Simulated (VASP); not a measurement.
**Lattice vibrations of TlGaSe2**

Wanted: whether TlGaSe2 is dynamically stable, and its vibrational spectrum. The start is a cell from a database of measured crystal structures.

Method: PBEsol; plane waves and PAW (Tl, Se, Ga), in VASP 6.6.1.

## Step 1: Starting point

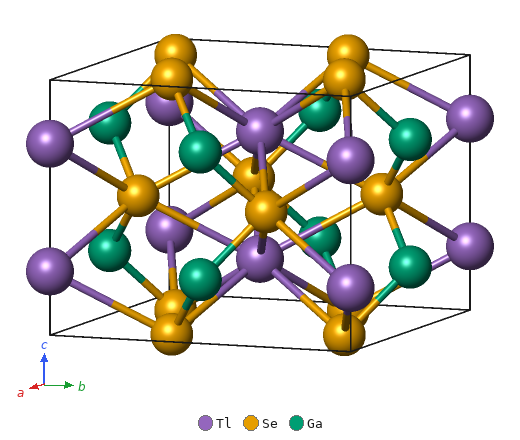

The starting structure, seen slightly off an axis (thallium purple, selenium orange, gallium teal). This picture shows the conventional cell, with its axes. Some periodic images of atoms are drawn too.

Coordinates:

```cif
data_structure
_symmetry_space_group_name_H-M 'P 1'
_symmetry_Int_Tables_number 1
_cell_length_a 6.5360
_cell_length_b 6.5360
_cell_length_c 6.5360
_cell_angle_alpha 103.944
_cell_angle_beta 103.944
_cell_angle_gamma 121.201
_cell_volume 208.07
loop_
_atom_site_label
_atom_site_type_symbol
_atom_site_fract_x
_atom_site_fract_y
_atom_site_fract_z
_atom_site_occupancy
Tl1 Tl 0.25000 0.25000 0.00000 1
Tl2 Tl 0.75000 0.75000 0.00000 1
Se3 Se 0.34300 0.15700 0.50000 1
Se4 Se 0.84300 0.34300 0.18600 1
Se5 Se 0.65700 0.84300 0.50000 1
Se6 Se 0.15700 0.65700 0.81400 1
Ga7 Ga 0.75000 0.25000 0.50000 1
Ga8 Ga 0.25000 0.75000 0.50000 1
```

## Step 2: Relax the host

Cell and atoms are relaxed first, so that later runs start from this functional's own cell.

Contents of INCAR:

```
SYSTEM = TlGaSe2
PREC = Accurate
ENCUT = 350
EDIFF = 1E-06
NELM = 120
ISMEAR = 0
SIGMA = 0.05
LREAL = .FALSE.
ALGO = Normal
GGA = PS
NBANDS = 26
LORBIT = 11
LWAVE = .FALSE.
LCHARG = .FALSE.
KPAR = 4
IBRION = 2
NSW = 40
ISIF = 3
EDIFFG = -0.02
POTIM = 0.4
```

Contents of POSCAR:

```
TlGaSe2
1.0
   -4.0265000000      4.0265000000      3.2085000000
    4.0265000000     -4.0265000000      3.2085000000
    4.0265000000      4.0265000000     -3.2085000000
Tl Se Ga
2 4 2
Direct
    0.2500000000      0.2500000000      0.0000000000
    0.7500000000      0.7500000000      0.0000000000
    0.3430000000      0.1570000000      0.5000000000
    0.8430000000      0.3430000000      0.1860000000
    0.6570000000      0.8430000000      0.5000000000
    0.1570000000      0.6570000000      0.8140000000
    0.7500000000      0.2500000000      0.5000000000
    0.2500000000      0.7500000000      0.5000000000
```

Contents of KPOINTS:

```
Automatic mesh
0
Gamma
4 4 4
0 0 0
```

The projector-augmented-wave data sets are Tl, Se and Ga (PBE family, release 64).

Started as:

```bash
mpirun -np 4 vasp_std
```

The program printed:

```text
[banner, memory and clock lines left out]
running    4 mpi-ranks, on    1 nodes
 distrk:  each k-point on    1 cores,    4 groups
 distr:  one band on    1 cores,    1 groups

 POSCAR found type information on POSCAR TlSeGa
 POSCAR found :  3 types and       8 ions
|                                                                             |
|               ----> ADVICE to this user running VASP <----                  |
|                                                                             |
|     You enforced a specific xc type in the INCAR file but a different       |
|     [... a line on the potential file left out ...]
|     I HOPE YOU KNOW WHAT YOU ARE DOING!                                     |
|                                                                             |

 LDA part: xc-table for (Slater+PW92), standard interpolation
 POSCAR, INCAR and KPOINTS ok, starting setup
 FFT: planning ... GRIDC
 FFT: planning ... GRID_SOFT
 FFT: planning ... GRID
 WAVECAR not read
 entering main loop
       N       E                     dE             d eps       ncg     rms          rms(c)
DAV:   1     0.196222636997E+03    0.19622E+03   -0.95936E+03   676   0.805E+02
DAV:   2    -0.117349641475E+02   -0.20796E+03   -0.20187E+03   918   0.171E+02
DAV:   3    -0.319316428257E+02   -0.20197E+02   -0.20025E+02   780   0.625E+01
DAV:   4    -0.325891197262E+02   -0.65748E+00   -0.65484E+00   908   0.124E+01
DAV:   5    -0.326144431210E+02   -0.25323E-01   -0.25305E-01   888   0.234E+00    0.792E+00
DAV:   6    -0.317806049406E+02    0.83384E+00   -0.10437E+00   880   0.417E+00    0.454E+00
DAV:   7    -0.316405061096E+02    0.14010E+00   -0.82820E-01   952   0.337E+00    0.129E+00
DAV:   8    -0.316357598728E+02    0.47462E-02   -0.15734E-01   834   0.159E+00    0.343E-01
DAV:   9    -0.316324426659E+02    0.33172E-02   -0.17271E-02   808   0.622E-01    0.111E-01
DAV:  10    -0.316324036217E+02    0.39044E-04   -0.17152E-03   832   0.188E-01    0.664E-02
DAV:  11    -0.316323186379E+02    0.84984E-04   -0.27825E-04   968   0.685E-02    0.274E-02
DAV:  12    -0.316323097256E+02    0.89123E-05   -0.55303E-05   790   0.279E-02    0.953E-03
DAV:  13    -0.316323105877E+02   -0.86215E-06   -0.64046E-06   840   0.123E-02
   1 F= -.31632311E+02 E0= -.31632311E+02  d E =-.316323E+02
 curvature:   0.00 expect dE= 0.000E+00 dE for cont linesearch  0.000E+00
 trial: gam= 0.00000 g(F)=  0.964E-01 g(S)=  0.271E-01 ort = 0.000E+00 (trialstep = 0.100E+01)
 search vector abs. value=  0.124E+00
 bond charge predicted
       N       E                     dE             d eps       ncg     rms          rms(c)
DAV:   1    -0.317052645696E+02   -0.72955E-01   -0.37462E+00   676   0.849E+00    0.116E+00
DAV:   2    -0.317020781092E+02    0.31865E-02   -0.25683E-01   830   0.225E+00    0.576E-01
DAV:   3    -0.316960600640E+02    0.60180E-02   -0.22958E-02   818   0.603E-01    0.220E-01
DAV:   4    -0.316952482149E+02    0.81185E-03   -0.12629E-03   778   0.178E-01    0.989E-02
DAV:   5    -0.316949380484E+02    0.31017E-03   -0.53092E-04   850   0.986E-02    0.407E-02
DAV:   6    -0.316949414758E+02   -0.34275E-05   -0.37993E-05   788   0.251E-02    0.218E-02
DAV:   7    -0.316949430052E+02   -0.15293E-05   -0.30096E-06   766   0.778E-03    0.424E-03
DAV:   8    -0.316949431721E+02   -0.16687E-06   -0.64791E-07   386   0.329E-03
   2 F= -.31694943E+02 E0= -.31694943E+02  d E =-.626326E-01
[...]
3 F= -.31695038E+02 E0= -.31695038E+02  d E =-.627279E-01
[...]
4 F= -.31723131E+02 E0= -.31723131E+02  d E =-.280923E-01
[...]
5 F= -.31752832E+02 E0= -.31752827E+02  d E =-.577931E-01
[...]
6 F= -.31753051E+02 E0= -.31753048E+02  d E =-.580126E-01
[...]
7 F= -.31754674E+02 E0= -.31754670E+02  d E =-.162246E-02
[...]
8 F= -.31754781E+02 E0= -.31754778E+02  d E =-.173005E-02
 curvature:  -1.25 expect dE=-0.809E-03 dE for cont linesearch -0.506E-09
 trial: gam= 0.37347 g(F)=  0.179E-03 g(S)=  0.469E-03 ort = 0.941E-06 (trialstep = 0.161E+01)
 search vector abs. value=  0.953E-03
 bond charge predicted
       N       E                     dE             d eps       ncg     rms          rms(c)
DAV:   1    -0.317569127250E+02   -0.21314E-02   -0.64057E-02   696   0.108E+00    0.197E-01
DAV:   2    -0.317555369725E+02    0.13758E-02   -0.25260E-03   860   0.235E-01    0.936E-02
DAV:   3    -0.317551687069E+02    0.36827E-03   -0.17402E-03   836   0.163E-01    0.359E-02
DAV:   4    -0.317551535079E+02    0.15199E-04   -0.11736E-04   754   0.513E-02    0.204E-02
DAV:   5    -0.317551479672E+02    0.55408E-05   -0.24557E-05   788   0.205E-02    0.871E-03
DAV:   6    -0.317551478905E+02    0.76672E-07   -0.15176E-06   532   0.615E-03
   9 F= -.31755148E+02 E0= -.31755144E+02  d E =-.366787E-03
 trial-energy change:   -0.000367  1 .order   -0.000364   -0.001042    0.000314
 step:   1.2338(harm=  1.2338)  dis= 0.00027  next Energy=   -31.755181 (dE=-0.400E-03)
 reached required accuracy - stopping structural energy minimisation
```

Elapsed: 85 s, on 4 MPI ranks of AMD EPYC 7R43, shared host; peak memory 0.95 GiB.

Lines that name or quote the potential files are left out of all logs, and their timing lines are given in words.

Parts of OUTCAR (step 2):

```text
ion  position               nearest neighbor table
   1  0.250  0.250  0.000-   2 3.21   2 3.21   6 3.44   4 3.44   6 3.44   4 3.44   3 3.44   5 3.44
                             5 3.44   3 3.44
   2  0.750  0.750  0.000-   1 3.21   1 3.21   6 3.44   4 3.44   6 3.44   4 3.44   5 3.44   3 3.44
                             5 3.44   3 3.44
   3  0.343  0.157  0.500-   7 2.40   8 2.40   2 3.44   1 3.44   1 3.44   2 3.44
   4  0.843  0.343  0.186-   8 2.40   7 2.40   1 3.44   2 3.44   2 3.44   1 3.44
   5  0.657  0.843  0.500-   7 2.40   8 2.40   1 3.44   2 3.44   2 3.44   1 3.44
   6  0.157  0.657  0.814-   7 2.40   8 2.40   1 3.44   2 3.44   2 3.44   1 3.44
   7  0.750  0.250  0.500-   3 2.40   5 2.40   6 2.40   4 2.40   8 3.21   8 3.21
   8  0.250  0.750  0.500-   3 2.40   5 2.40   4 2.40   6 2.40   7 3.21   7 3.21

  LATTYP: Found a body centered tetragonal cell.
 ALAT       =     8.0530000000
 C/A-ratio  =     0.7968458959

 Subroutine GETGRP returns: Found 16 space group operations
 (whereof  8 operations were pure point group operations)

The static configuration has the point symmetry C_4h.
 The point group associated with its full space group is D_4h.

 Found     13 irreducible k-points:

   k-points           NKPTS =     13   k-points in BZ     NKDIM =     13   number of bands    NBANDS=     26

   dimension x,y,z NGX =    40 NGY =   40 NGZ =   40
   dimension x,y,z NGXF=    80 NGYF=   80 NGZF=   80

   ENCUT  =  350.0 eV  25.72 Ry    5.07 a.u.   9.97  9.97  9.97*2*pi/ulx,y,z

   NELECT =      36.0000    total number of electrons

 k-points in reciprocal lattice and weights: Automatic mesh
   0.00000000  0.00000000  0.00000000       0.016
   0.25000000  0.00000000  0.00000000       0.125
   0.50000000  0.00000000  0.00000000       0.062
   0.25000000  0.25000000  0.00000000       0.125
   0.50000000  0.25000000  0.00000000       0.250
  -0.25000000  0.25000000  0.00000000       0.062
   0.50000000  0.50000000  0.00000000       0.031
   0.25000000  0.25000000  0.25000000       0.031
  -0.25000000  0.25000000  0.25000000       0.062
   0.50000000  0.50000000  0.25000000       0.062
  -0.25000000  0.50000000  0.25000000       0.125
  -0.25000000 -0.25000000  0.25000000       0.031
   0.50000000  0.50000000  0.50000000       0.016

 average (electrostatic) potential at core
       1 -41.7172       2 -41.7172       3 -54.8716       4 -54.8716       5 -54.8716
       6 -54.8716       7 -14.4256       8 -14.4256

 E-fermi :   3.0147

 k-point     1 :       0.0000    0.0000    0.0000
  band No.  band energies     occupation
    ...
     14      -0.1502      2.00000
     15       1.6144      2.00000
     16       1.6144      2.00000
     17       1.6261      2.00000
     18       1.7408      2.00000
     19       5.2766      0.00000
     20       5.6766      0.00000
     21       6.1513      0.00000
     22       6.2558      0.00000
     23       6.2558      0.00000
    ...

 k-point     2 :       0.2500    0.0000    0.0000
  band No.  band energies     occupation
    ...
     14       1.0002      2.00000
     15       1.4199      2.00000
     16       1.4279      2.00000
     17       1.5553      2.00000
     18       1.9284      2.00000
     19       4.9826      0.00000
     20       5.5342      0.00000
     21       5.5871      0.00000
     22       6.2619      0.00000
     23       6.3028      0.00000
    ...

 k-point     3 :       0.5000    0.0000    0.0000
  band No.  band energies     occupation
    ...
     14       0.9228      2.00000
     15       1.4981      2.00000
     16       1.4981      2.00000
     17       1.8040      2.00000
     18       1.8040      2.00000
     19       4.7556      0.00000
     20       4.7556      0.00000
     21       6.2133      0.00000
     22       6.2133      0.00000
     23       6.5645      0.00000
    ...

  Total        0.0815509      0.0815509      0.0693792      0.0000000      0.0000000      0.0000000
  in kB        0.6487669      0.6487669      0.5519367      0.0000000      0.0000000      0.0000000
  external PRESSURE =       0.6164901 kB  Pullay stress =       0.0000000 kB

  energy-cutoff  :      350.00
  volume of cell :      201.40
      direct lattice vectors                 reciprocal lattice vectors
    -3.968004029  3.968004029  3.197764141     0.000000000  0.126007937  0.156359249
     3.968004029 -3.968004029  3.197764141     0.126007937  0.000000000  0.156359249
     3.968004029  3.968004029 -3.197764141     0.126007937  0.126007937  0.000000000

 POSITION                                       TOTAL-FORCE (eV/Angst)
 -----------------------------------------------------------------------------------
      0.00000      0.00000      1.59888        -0.000000     -0.000000      0.000000
      0.00000      0.00000      4.79665        -0.000000     -0.000000      0.000000
      1.31073      2.65727      0.00000         0.000853     -0.000853      0.000000
     -1.31073      2.65727      3.19776        -0.000853     -0.000853     -0.000000
      2.65727      1.31073      3.19776        -0.000853      0.000853      0.000000
      5.27874      1.31073     -0.00000         0.000853      0.000853      0.000000
      0.00000      3.96800      1.59888         0.000000     -0.000000      0.000000
      3.96800      0.00000      1.59888         0.000000     -0.000000      0.000000
 -----------------------------------------------------------------------------------
    total drift:                                0.000000      0.000000     -0.000000

  FREE ENERGIE OF THE ION-ELECTRON SYSTEM (eV)
  ---------------------------------------------------
  free  energy   TOTEN  =       -31.7551478905 eV

  energy  without entropy=      -31.7551397211  energy(sigma->0) =      -31.75514381

 reached required accuracy - stopping structural energy minimisation

 total charge
# of ion       s       p       d       tot
------------------------------------------
    1        1.732   0.371   0.085   2.188
    2        1.732   0.371   0.085   2.188
    3        1.470   2.335   0.024   3.830
    4        1.470   2.335   0.024   3.830
    5        1.470   2.335   0.024   3.830
    6        1.470   2.335   0.024   3.830
    7        1.062   1.095   0.179   2.335
    8        1.062   1.095   0.179   2.335
--------------------------------------------------
tot         11.469  12.271   0.624  24.364

[... 3 further parts left out ...]
```

CONTCAR:

```
TlGaSe2
   1.00000000000000
    -3.9680040287312219    3.9680040287312219    3.1977641411026747
     3.9680040287312219   -3.9680040287312219    3.1977641411026747
     3.9680040287312219    3.9680040287312219   -3.1977641411026747
  Tl              Se              Ga
     2     4     2
Direct
     0.2500000000000000    0.2500000000000000    0.0000000000000000
     0.7500000000000000    0.7500000000000000    0.0000000000000000
     0.3348373931461889    0.1651626068538111    0.5000000000000000
     0.8348373931461891    0.3348373931461889    0.1696747862923706
     0.6651626068538109    0.8348373931461891    0.5000000000000000
     0.1651626068538111    0.6651626068538109    0.8303252137076292
     0.7500000000000000    0.2500000000000000    0.5000000000000000
     0.2500000000000000    0.7500000000000000    0.5000000000000000
```

The gap is read on the k-mesh alone, so it is an upper bound where the band edges lie off the mesh. The PAW data sets were made with PBE, which is usual practice but a small mismatch for other functionals. The data sets Tl and Ga keep the semicore shell frozen, which is cheaper and a little less accurate. The run keeps the 16 symmetry operations of its start, so it cannot find a distortion of lower symmetry.

Relaxation path:

```
step  energy less that of the first step (eV)  largest force (eV/Å)  pressure (GPa)  volume (Å³)
   1                                   0.0000                0.7901            1.03       208.07
   2                                  -0.0626                0.2339           -0.92       212.14
   3                                  -0.0627                0.2130           -0.99       212.31
   4                                  -0.0908                0.1594           -0.72       209.33
   5                                  -0.1205                0.0148            0.16       201.51
   6                                  -0.1207                0.0268            0.08       202.12
   7                                  -0.1224                0.0189           -0.07       202.14
   8                                  -0.1225                0.0341           -0.13       202.14
   9                                  -0.1228                0.0012            0.06       201.40
```

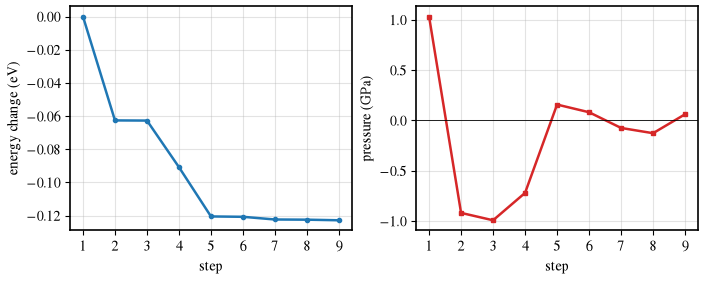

Energy and pressure along the relaxation.

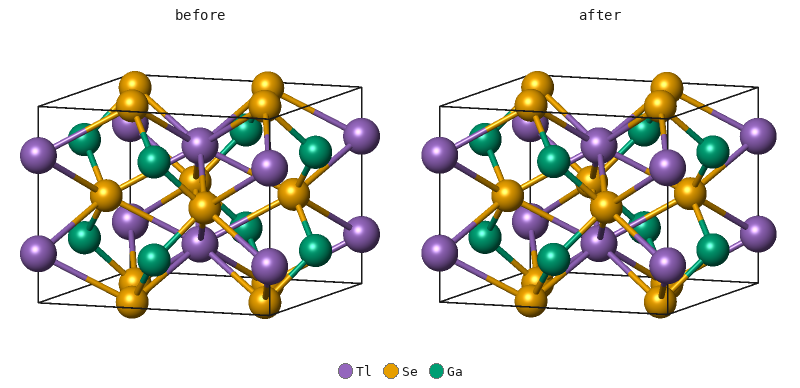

Before and after, at one scale.

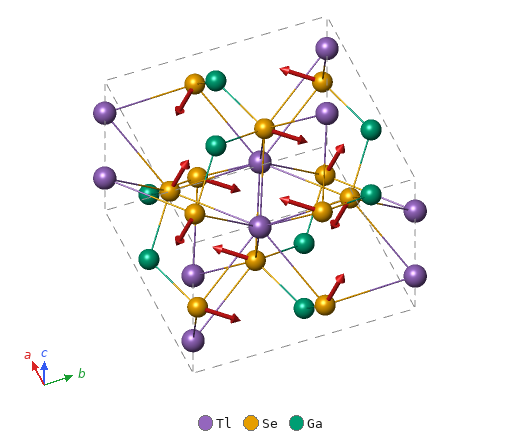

Displacements in the relaxation, exaggerated, measured against the changing cell; the longest in the cell stands for 0.09 Å. Some periodic images of atoms are drawn too.

```
conventional cell, symmetrised  before  after  change
                         a (Å)   8.053  7.936  -1.5 %
                         b (Å)   8.053  7.936  -1.5 %
                         c (Å)   6.417  6.396  -0.3 %
              volume (Å³/atom)   26.01  25.17  -3.2 %
```

The atoms that moved most (Å, as changes of fractional coordinates times the final cell):

```
atom      dx      dy     dz  length
 Se3   0.065  -0.065  0.000   0.092
 Se5  -0.065   0.065  0.000   0.092
 Se6   0.065   0.065  0.000   0.092
 Se4  -0.065  -0.065  0.000   0.092
```

Final coordinates:

```
Tl Se Ga
1.0
    -3.96800    3.96800    3.19776
     3.96800   -3.96800    3.19776
     3.96800    3.96800   -3.19776
Tl Se Ga
2 4 2
Direct
  0.25000 0.25000 0.00000
  0.75000 0.75000 0.00000
  0.33484 0.16516 0.50000
  0.83484 0.33484 0.16967
  0.66516 0.83484 0.50000
  0.16516 0.66516 0.83033
  0.75000 0.25000 0.50000
  0.25000 0.75000 0.50000
```

This step gave:

| Property | Result |
| --- | --- |
| electronic cycles | 66 |
| electrons | 36 |
| free energy (TOTEN) | -31.76 eV |
| Fermi energy | 3.015 eV |
| pressure | 0.06165 GPa |
| metallic | no |
| gap on the k-mesh | 0.2163 eV |
| least direct gap on the k-mesh | 0.2163 eV |

The run ended after 9 ionic steps, 0.123 eV below its first step, once forces and stress met EDIFFG = -0.02.

[end of part 1 of 4]

[Lines on the potential files, build, host, timing and source positions are cut from VASP's logs without a mark.]

[Logs are printed without paths, hosts, clocks, repeated set-up lines and the standing remarks that a program may print on its own settings, such as how far it seeks lower states.]

[Hosts, paths, dates, database ids (printed as entryN), source tags and the programs' standing remarks are cut or masked in the printed files.]

[Runs that stopped without an error message from VASP are left out.]
